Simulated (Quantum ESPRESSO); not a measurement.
# BaO₂: infrared lines

BaO₂ in the orthorhombic space group Cmmm, with a = 3.909 Å, b = 6.816 Å and c = 3.460 Å. Zone-centre modes computed with LDA in Quantum ESPRESSO (a plane-wave cutoff of 612 eV and 8 × 8 × 6 k-points), at the computed lattice constants. Each line is drawn with a width of 6 cm⁻¹, chosen for the plot; the lines are those of transverse modes, and the longitudinal ones of polar modes lie higher.

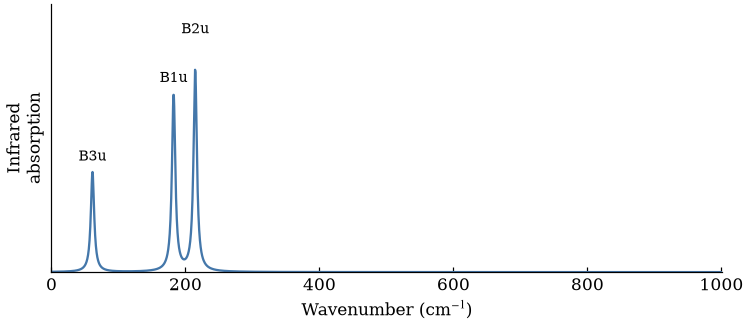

**At which wavenumber is the strongest infrared line?** 214.5 cm⁻¹.

**How many lines does the infrared spectrum show, counting those above 3 % of the strongest?** Three, although there are 6 optical modes at the zone centre.

| frequency (cm⁻¹) | modes | symmetry | infrared (strongest = 100) |
| --- | --- | --- | --- |
| 61.2 | 1 | B3u | 50 |
| 182.3 | 1 | B1u | 88 |
| 183.2 | 1 | B1g | 0 |
| 214.5 | 1 | B2u | 100 |
| 266.2 | 1 | B2g | 0 |
| 876.3 | 1 | Ag | 0 |

The structure is taken as given: this run doesn't tell whether it is the form that the compound takes at room conditions.

Wall times in the study that this comes from, which may hold more runs than are used here (LDA, BaO2, 3 atoms, k-mesh 8×8×6, cutoff 45 Ry), on shared hosts:

| program | run | hardware | wall time |
| --- | --- | --- | --- |
| Quantum ESPRESSO's pw.x | SCF | 4 MPI ranks of Arm Neoverse V2 | 8.7 s |
| Quantum ESPRESSO's ph.x | phonons by linear response | 4 MPI ranks of Arm Neoverse V2 | 2.7 min |
| Quantum ESPRESSO's dynmat.x | zone-centre modes, IR and Raman | 1 thread of Arm Neoverse V2 | 0.47 s |

Each time is that of one step. Some steps read the files of earlier runs, which need not all be listed here.

[This study's Quantum ESPRESSO runs used version 7.5.]
